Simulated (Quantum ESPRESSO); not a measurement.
# Band extrema and thermoelectric coefficients of Ca2Ge, part 4 of 5

Aim: where do the bands of Ca2Ge have their extrema, how heavy are electrons and holes, and what Seebeck coefficient follows?

Quantum ESPRESSO 7.5; DFT LDA, scalar-relativistic, plane waves, PseudoDojo norm-conserving pseudopotentials.

So far, gap on the ground-state mesh (eV): step 2 (a first look on a coarse mesh) 0.540; step 3 (relaxation) 0.449. The relaxed cell has a = 7.010 Å (conventional setting).

## (5) Bands over the whole zone

A mesh of 14×14×14 points at fixed density shows where the extrema lie and feeds the interpolation.

The input, nscf.in:

```
&control
  verbosity = 'high'
   calculation = 'nscf'
   prefix = 'x'
   outdir = './tmp'
   pseudo_dir = './pseudo'
/
&system
  nbnd = 26
   ibrav = 0
   nat = 3
   ntyp = 2
   ecutwfc = 78.0
   occupations = 'fixed'
/
&electrons
  diago_full_acc = .true.
  diago_thr_init = 1.0d-9
   conv_thr = 1.0d-12
   mixing_beta = 0.7
   electron_maxstep = 100
/
ATOMIC_SPECIES
 Ca     40.0780  Ca.upf
 Ge     72.6300  Ge.upf
CELL_PARAMETERS angstrom
     0.000000000    3.505170264    3.505170264
     3.505170264    0.000000000    3.505170264
     3.505170264    3.505170264    0.000000000
ATOMIC_POSITIONS crystal
 Ca     0.750000000   0.750000000   0.750000000
 Ca     0.250000000   0.250000000   0.250000000
 Ge     0.000000000   0.000000000   0.000000000
K_POINTS automatic
 14 14 14 0 0 0
```

Run with:

```bash
OMP_NUM_THREADS=1 mpirun -n 4 pw.x -nk 4 -in nscf.in > nscf.out
```

What it wrote:

```text
[banner, memory and clock lines left out]
Program PWSCF v.7.5

     Atomic positions and unit cell read from directory:
     ./tmp/x.save/

     Message from routine setup:
     using ibrav=0 with symmetry is DISCOURAGED, use correct ibrav instead

     G-vector sticks info

     bravais-lattice index     =            0
     lattice parameter (alat)  =       9.3675  a.u.
     unit-cell volume          =     581.2379 (a.u.)^3
     number of atoms/cell      =            3
     number of atomic types    =            2
     number of electrons       =        34.00
     number of Kohn-Sham states=           26
     kinetic-energy cutoff     =      78.0000  Ry
     charge density cutoff     =     312.0000  Ry
     Exchange-correlation= SLA  PW   NOGX NOGC
                           (   1   4   0   0   0   0   0)

     celldm(1)=   9.367485  celldm(2)=   0.000000  celldm(3)=   0.000000
     celldm(4)=   0.000000  celldm(5)=   0.000000  celldm(6)=   0.000000

     crystal axes: (cart. coord. in units of alat)
               a(1) = (   0.000000   0.707107   0.707107 )
               a(2) = (   0.707107   0.000000   0.707107 )
               a(3) = (   0.707107   0.707107   0.000000 )

     reciprocal axes: (cart. coord. in units 2 pi/alat)
               b(1) = ( -0.707107  0.707107  0.707107 )
               b(2) = (  0.707107 -0.707107  0.707107 )
               b(3) = (  0.707107  0.707107 -0.707107 )

     PseudoPot. # 1 for Ca read from file:
     ./pseudo/Ca.upf
     Pseudo is Norm-conserving + core correction, Zval = 10.0
     Using radial grid of 1724 points,  6 beta functions with:
                l(1) =   0
                l(2) =   0
                l(3) =   1
                l(4) =   1
                l(5) =   2
                l(6) =   2

     PseudoPot. # 2 for Ge read from file:
     ./pseudo/Ge.upf
     Pseudo is Norm-conserving + core correction, Zval = 14.0
     Using radial grid of 1524 points,  6 beta functions with:
                l(1) =   0
                l(2) =   0
                l(3) =   1
                l(4) =   1
                l(5) =   2
                l(6) =   2

     atomic species   valence    mass     pseudopotential
     Ca               10.00    40.07800     Ca( 1.00)
     Ge               14.00    72.63000     Ge( 1.00)

     48 Sym. Ops., with inversion, found

   Cartesian axes

     site n.     atom                  positions (alat units)
         1        Ca     tau(   1) = (   1.0606602   1.0606602   1.0606602  )
         2        Ca     tau(   2) = (   0.3535534   0.3535534   0.3535534  )
         3        Ge     tau(   3) = (   0.0000000   0.0000000   0.0000000  )

   Crystallographic axes

     site n.     atom                  positions (cryst. coord.)
         1        Ca     tau(   1) = (  0.7500000  0.7500000  0.7500000  )
         2        Ca     tau(   2) = (  0.2500000  0.2500000  0.2500000  )
         3        Ge     tau(   3) = (  0.0000000  0.0000000  0.0000000  )

     number of k points=   104
                       cart. coord. in units 2pi/alat
        k(    1) = (   0.0000000   0.0000000   0.0000000), wk =   0.0007289
        k(    2) = (   0.0505076   0.0505076  -0.0505076), wk =   0.0058309
        k(    3) = (   0.1010153   0.1010153  -0.1010153), wk =   0.0058309
        k(    4) = (   0.1515229   0.1515229  -0.1515229), wk =   0.0058309
        k(    5) = (   0.2020305   0.2020305  -0.2020305), wk =   0.0058309
        k(    6) = (   0.2525381   0.2525381  -0.2525381), wk =   0.0058309
        [...]

                       cryst. coord.
        k(    1) = (   0.0000000   0.0000000   0.0000000), wk =   0.0007289
        k(    2) = (  -0.0000000  -0.0000000   0.0714286), wk =   0.0058309
        k(    3) = (  -0.0000000  -0.0000000   0.1428571), wk =   0.0058309
        k(    4) = (  -0.0000000  -0.0000000   0.2142857), wk =   0.0058309
        k(    5) = (  -0.0000000  -0.0000000   0.2857143), wk =   0.0058309
        k(    6) = (   0.0000000   0.0000000   0.3571429), wk =   0.0058309
        [...]

     Dense  grid:    54097 G-vectors     FFT dimensions: (  54,  54,  54)

     Dynamical RAM for                 wfc:       2.68 MB

     Dynamical RAM for     wfc (w. buffer):       2.68 MB

     Dynamical RAM for           str. fact:       1.65 MB

     Dynamical RAM for           local pot:       0.00 MB

     Dynamical RAM for          nlocal pot:       5.57 MB

     Dynamical RAM for                qrad:       2.84 MB

     Dynamical RAM for          rho,v,vnew:       6.08 MB

     Dynamical RAM for           G-vectors:       3.51 MB

     Dynamical RAM for          h,s,v(r/c):       0.12 MB

     Dynamical RAM for          <psi|beta>:       0.02 MB

     Dynamical RAM for                 psi:       5.37 MB

     Dynamical RAM for                hpsi:       5.37 MB

     Dynamical RAM for      wfcinit/wfcrot:       5.38 MB

     The potential is recalculated from file :
     ./tmp/x.save/charge-density

     Starting wfcs are   19 randomized atomic wfcs +    7 random wfcs

     Band Structure Calculation
     Davidson diagonalization with overlap

     Computing kpt #:     1  of    26 on this pool

     Computing kpt #:     2  of    26 on this pool

     Computing kpt #:     3  of    26 on this pool

     Computing kpt #:     4  of    26 on this pool

     Computing kpt #:     5  of    26 on this pool

     Computing kpt #:     6  of    26 on this pool

     Computing kpt #:     7  of    26 on this pool

     Computing kpt #:     8  of    26 on this pool

     Computing kpt #:     9  of    26 on this pool

     Computing kpt #:    10  of    26 on this pool

     Computing kpt #:    11  of    26 on this pool

     Computing kpt #:    12  of    26 on this pool

     Computing kpt #:    13  of    26 on this pool

     Computing kpt #:    14  of    26 on this pool

     Computing kpt #:    15  of    26 on this pool

     Computing kpt #:    16  of    26 on this pool

     Computing kpt #:    17  of    26 on this pool

     Computing kpt #:    18  of    26 on this pool

     Computing kpt #:    19  of    26 on this pool

     Computing kpt #:    20  of    26 on this pool

     Computing kpt #:    21  of    26 on this pool

     Computing kpt #:    22  of    26 on this pool

     Computing kpt #:    23  of    26 on this pool

     Computing kpt #:    24  of    26 on this pool

     Computing kpt #:    25  of    26 on this pool

     Computing kpt #:    26  of    26 on this pool

     ethr =  1.00E-09,  avg # of iterations = 57.8

     End of band structure calculation

          k = 0.0000 0.0000 0.0000 (  6735 PWs)   bands (ev):

   -33.6117 -33.5503 -16.1020 -16.1020 -16.1020 -16.0698 -16.0698 -14.9228
   -14.9228 -14.9228 -14.7654 -14.7654 -14.7654  -0.9553   6.0131   6.0131
     6.0131   7.9554   8.3153   8.3153  11.7494  11.7494  11.7494  12.4557
    12.4557  12.4557

          k = 0.0505 0.0505-0.0505 (  6768 PWs)   bands (ev):

   -33.6109 -33.5511 -16.1017 -16.1017 -16.1011 -16.0698 -16.0698 -14.9228
   -14.9212 -14.9212 -14.7681 -14.7676 -14.7676  -0.9275   5.8569   6.0315
     6.0315   8.1875   8.3318   8.3318  11.4817  11.6219  11.6219  12.1849
    12.1849  12.2548

          k = 0.1010 0.1010-0.1010 (  6741 PWs)   bands (ev):

   -33.6086 -33.5533 -16.1010 -16.1010 -16.0988 -16.0699 -16.0699 -14.9222
   -14.9164 -14.9164 -14.7763 -14.7741 -14.7741  -0.8481   5.5303   6.0839
     6.0839   8.3828   8.3828   8.7235  11.0081  11.3332  11.3332  11.7739
    11.8212  11.8212

          k = 0.1515 0.1515-0.1515 (  6759 PWs)   bands (ev):

   -33.6048 -33.5569 -16.0999 -16.0999 -16.0954 -16.0700 -16.0700 -14.9198
   -14.9085 -14.9085 -14.7895 -14.7845 -14.7845  -0.7292   5.1916   6.1613
     6.1613   8.4715   8.4715   9.3141  10.5902  11.0067  11.0067  11.2243
    11.4604  11.4604

     [... levels at further points cut ...]
          k =-0.7071 0.3030-0.0000 (  6764 PWs)   bands (ev):

   -33.5826 -33.5781 -16.0923 -16.0899 -16.0884 -16.0714 -16.0700 -15.0028
   -14.9886 -14.8830 -14.8292 -14.7312 -14.7243  -0.1403   5.0463   5.4634
     6.2293   7.5599   9.0357   9.1549  10.0413  10.3649  10.3857  11.1020
    11.5108  12.6448

     highest occupied, lowest unoccupied level (ev):     6.5487    6.9977

     XML data file, pseudopotentials, collected wavefunctions
```

It took 77 s on 4 MPI ranks of Arm Neoverse V2, shared host; peak memory 0.08 GiB.

Numbers from this step:

- gap on the band mesh: 0.449 eV

## (6) Bands along a path

The levels are followed along a path through the zone.

A path through the symmetry points, for the eye.

bands.in, as its differences from nscf.in of step 5:

```diff
@@ -2,3 +2,3 @@
   verbosity = 'high'
-   calculation = 'nscf'
+   calculation = 'bands'
    prefix = 'x'
@@ -33,3 +33,12 @@
  Ge     0.000000000   0.000000000   0.000000000
-K_POINTS automatic
- 14 14 14 0 0 0
+K_POINTS crystal
+ 50
+   0.000000000  0.000000000  0.000000000 1
+   0.062500000  0.000000000  0.062500000 1
+   0.125000000  0.000000000  0.125000000 1
+   0.187500000  0.000000000  0.187500000 1
+   0.250000000  0.000000000  0.250000000 1
+   0.312500000  0.000000000  0.312500000 1
+   0.375000000  0.000000000  0.375000000 1
+   0.437500000  0.000000000  0.437500000 1
+      [... 42 more points cut here ...]
```

Run with:

```bash
OMP_NUM_THREADS=1 mpirun -n 4 pw.x -nk 4 -in bands.in > bands.out
```

What it wrote:

```text
[banner, memory and clock lines left out]
Program PWSCF v.7.5

     Atomic positions and unit cell read from directory:
     ./tmp/x.save/

     Message from routine setup:
     using ibrav=0 with symmetry is DISCOURAGED, use correct ibrav instead

     G-vector sticks info

     bravais-lattice index     =            0
     lattice parameter (alat)  =       9.3675  a.u.
     unit-cell volume          =     581.2379 (a.u.)^3
     number of atoms/cell      =            3
     number of atomic types    =            2
     number of electrons       =        34.00
     number of Kohn-Sham states=           26
     kinetic-energy cutoff     =      78.0000  Ry
     charge density cutoff     =     312.0000  Ry
     Exchange-correlation= SLA  PW   NOGX NOGC
                           (   1   4   0   0   0   0   0)

     celldm(1)=   9.367485  celldm(2)=   0.000000  celldm(3)=   0.000000
     celldm(4)=   0.000000  celldm(5)=   0.000000  celldm(6)=   0.000000

     crystal axes: (cart. coord. in units of alat)
               a(1) = (   0.000000   0.707107   0.707107 )
               a(2) = (   0.707107   0.000000   0.707107 )
               a(3) = (   0.707107   0.707107   0.000000 )

     reciprocal axes: (cart. coord. in units 2 pi/alat)
               b(1) = ( -0.707107  0.707107  0.707107 )
               b(2) = (  0.707107 -0.707107  0.707107 )
               b(3) = (  0.707107  0.707107 -0.707107 )

     PseudoPot. # 1 for Ca read from file:
     ./pseudo/Ca.upf
     Pseudo is Norm-conserving + core correction, Zval = 10.0
     Using radial grid of 1724 points,  6 beta functions with:
                l(1) =   0
                l(2) =   0
                l(3) =   1
                l(4) =   1
                l(5) =   2
                l(6) =   2

     PseudoPot. # 2 for Ge read from file:
     ./pseudo/Ge.upf
     Pseudo is Norm-conserving + core correction, Zval = 14.0
     Using radial grid of 1524 points,  6 beta functions with:
                l(1) =   0
                l(2) =   0
                l(3) =   1
                l(4) =   1
                l(5) =   2
                l(6) =   2

     atomic species   valence    mass     pseudopotential
     Ca               10.00    40.07800     Ca( 1.00)
     Ge               14.00    72.63000     Ge( 1.00)

     48 Sym. Ops., with inversion, found

   Cartesian axes

     site n.     atom                  positions (alat units)
         1        Ca     tau(   1) = (   1.0606602   1.0606602   1.0606602  )
         2        Ca     tau(   2) = (   0.3535534   0.3535534   0.3535534  )
         3        Ge     tau(   3) = (   0.0000000   0.0000000   0.0000000  )

   Crystallographic axes

     site n.     atom                  positions (cryst. coord.)
         1        Ca     tau(   1) = (  0.7500000  0.7500000  0.7500000  )
         2        Ca     tau(   2) = (  0.2500000  0.2500000  0.2500000  )
         3        Ge     tau(   3) = (  0.0000000  0.0000000  0.0000000  )

     number of k points=    50
                       cart. coord. in units 2pi/alat
        k(    1) = (   0.0000000   0.0000000   0.0000000), wk =   0.0400000
        k(    2) = (   0.0000000   0.0883883   0.0000000), wk =   0.0400000
        k(    3) = (   0.0000000   0.1767767   0.0000000), wk =   0.0400000
        k(    4) = (  -0.0000000   0.2651650   0.0000000), wk =   0.0400000
        k(    5) = (   0.0000000   0.3535534   0.0000000), wk =   0.0400000
        k(    6) = (   0.0000000   0.4419417  -0.0000000), wk =   0.0400000
        [...]

                       cryst. coord.
        k(    1) = (   0.0000000   0.0000000   0.0000000), wk =   0.0400000
        k(    2) = (   0.0625000   0.0000000   0.0625000), wk =   0.0400000
        k(    3) = (   0.1250000   0.0000000   0.1250000), wk =   0.0400000
        k(    4) = (   0.1875000   0.0000000   0.1875000), wk =   0.0400000
        k(    5) = (   0.2500000   0.0000000   0.2500000), wk =   0.0400000
        k(    6) = (   0.3125000   0.0000000   0.3125000), wk =   0.0400000
        [...]

     Dense  grid:    54097 G-vectors     FFT dimensions: (  54,  54,  54)

     Dynamical RAM for                 wfc:       2.68 MB

     Dynamical RAM for     wfc (w. buffer):       2.68 MB

     Dynamical RAM for           str. fact:       1.65 MB

     Dynamical RAM for           local pot:       0.00 MB

     Dynamical RAM for          nlocal pot:       5.57 MB

     Dynamical RAM for                qrad:       2.84 MB

     Dynamical RAM for          rho,v,vnew:       6.08 MB

     Dynamical RAM for           G-vectors:       3.51 MB

     Dynamical RAM for          h,s,v(r/c):       0.12 MB

     Dynamical RAM for          <psi|beta>:       0.02 MB

     Dynamical RAM for                 psi:       5.37 MB

     Dynamical RAM for                hpsi:       5.37 MB

     Dynamical RAM for      wfcinit/wfcrot:       5.38 MB

     The potential is recalculated from file :
     ./tmp/x.save/charge-density

     Starting wfcs are   19 randomized atomic wfcs +    7 random wfcs

     Band Structure Calculation
     Davidson diagonalization with overlap

     Computing kpt #:     1  of    13 on this pool

     Computing kpt #:     2  of    13 on this pool

     Computing kpt #:     3  of    13 on this pool

     Computing kpt #:     4  of    13 on this pool

     Computing kpt #:     5  of    13 on this pool

     Computing kpt #:     6  of    13 on this pool

     Computing kpt #:     7  of    13 on this pool

     Computing kpt #:     8  of    13 on this pool

     Computing kpt #:     9  of    13 on this pool

     Computing kpt #:    10  of    13 on this pool

     Computing kpt #:    11  of    13 on this pool

     Computing kpt #:    12  of    13 on this pool

     Computing kpt #:    13  of    13 on this pool

     ethr =  1.00E-09,  avg # of iterations = 62.9

     End of band structure calculation

          k = 0.0000 0.0000 0.0000 (  6735 PWs)   bands (ev):

   -33.6117 -33.5503 -16.1020 -16.1020 -16.1020 -16.0698 -16.0698 -14.9228
   -14.9228 -14.9228 -14.7654 -14.7654 -14.7654  -0.9553   6.0131   6.0131
     6.0131   7.9554   8.3153   8.3153  11.7494  11.7494  11.7494  12.4557
    12.4557  12.4557

          k = 0.0000 0.0884 0.0000 (  6759 PWs)   bands (ev):

   -33.6109 -33.5511 -16.1016 -16.1016 -16.1012 -16.0699 -16.0698 -14.9249
   -14.9249 -14.9154 -14.7752 -14.7641 -14.7641  -0.9268   5.8517   6.0332
     6.0332   8.1864   8.3308   8.3376  11.5468  11.5468  11.5806  12.0615
    12.3850  12.3850

          k = 0.0000 0.1768 0.0000 (  6747 PWs)   bands (ev):

   -33.6086 -33.5532 -16.1006 -16.1006 -16.0992 -16.0701 -16.0698 -14.9307
   -14.9307 -14.8942 -14.8029 -14.7606 -14.7606  -0.8450   5.5156   6.0908
     6.0908   8.3004   8.4023   8.7828  10.9319  11.2076  11.2076  11.9493
    12.1478  12.1972

          k =-0.0000 0.2652 0.0000 (  6751 PWs)   bands (ev):

   -33.6052 -33.5565 -16.0991 -16.0991 -16.0963 -16.0704 -16.0697 -14.9395
   -14.9395 -14.8621 -14.8441 -14.7554 -14.7554  -0.7197   5.1696   6.1776
     6.1776   8.2190   8.5034   9.5163  10.2006  10.8976  10.8976  11.8784
    11.9340  11.9340

     [... levels at further points cut ...]
          k = 0.0000 0.7071 0.0000 (  6782 PWs)   bands (ev):

   -33.5905 -33.5702 -16.0923 -16.0923 -16.0854 -16.0720 -16.0694 -15.0153
   -14.9760 -14.9760 -14.7341 -14.7341 -14.7214  -0.1422   4.4430   6.5487
     6.5487   6.9977   8.2477   9.0086  10.4886  10.4886  10.7248  10.7248
    12.0572  12.5429

     XML data file, pseudopotentials, collected wavefunctions
```

Elapsed: 40 s, on 4 MPI ranks; peak memory 0.09 GiB.

The electronic bands at the labelled points (eV, zero at the Fermi or highest occupied level of the dense run; v1 is the highest filled band, c1 the lowest empty one):

```tsv
point	v3	v2	v1	c1	c2	c3	c4
Γ	-0.54	-0.54	-0.54	1.41	1.77	1.77	5.20
X	-2.11	0.00	0.00	0.45	1.70	2.46	3.94
U	-1.69	-0.97	-0.03	0.89	2.38	2.68	3.34
jump to K	-1.69	-0.97	-0.03	0.89	2.38	2.68	3.34
Γ	-0.54	-0.54	-0.54	1.41	1.77	1.77	5.20
L	-2.05	-0.14	-0.14	2.43	2.43	2.75	2.96
W	-1.30	-1.30	-0.33	1.04	2.57	2.57	3.47
X	-2.11	0.00	0.00	0.45	1.70	2.46	3.94
```

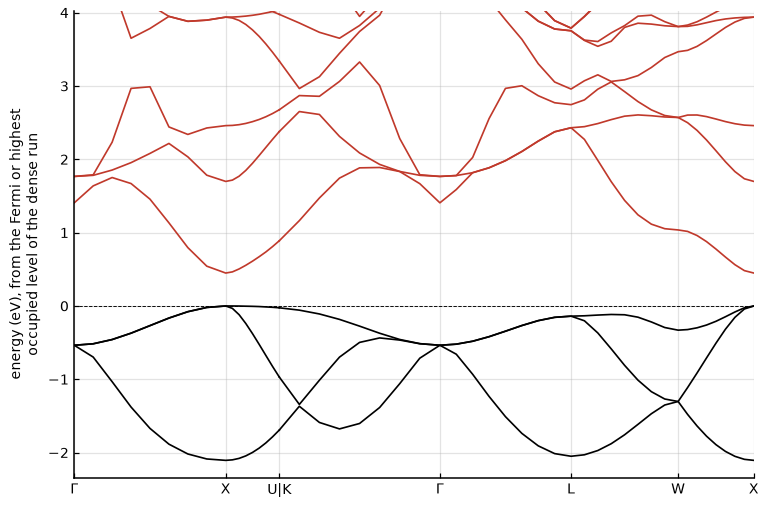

Electronic bands along the path; lines of filled and empty bands in two colours.

On this path the gap is direct, 0.45 eV, with the valence top at X and the conduction bottom at X.

(Part 4 of 5 ends here.)

[Launcher and loader lines and one remark on files are left out of these logs.]

[Logs are printed without paths, hosts, clocks, repeated set-up lines and the standing remarks that a program may print on its own settings, such as how far it seeks lower states.]

[Hosts, paths, dates, database ids (printed as entryN), source tags and the programs' standing remarks are cut or masked in the printed files.]
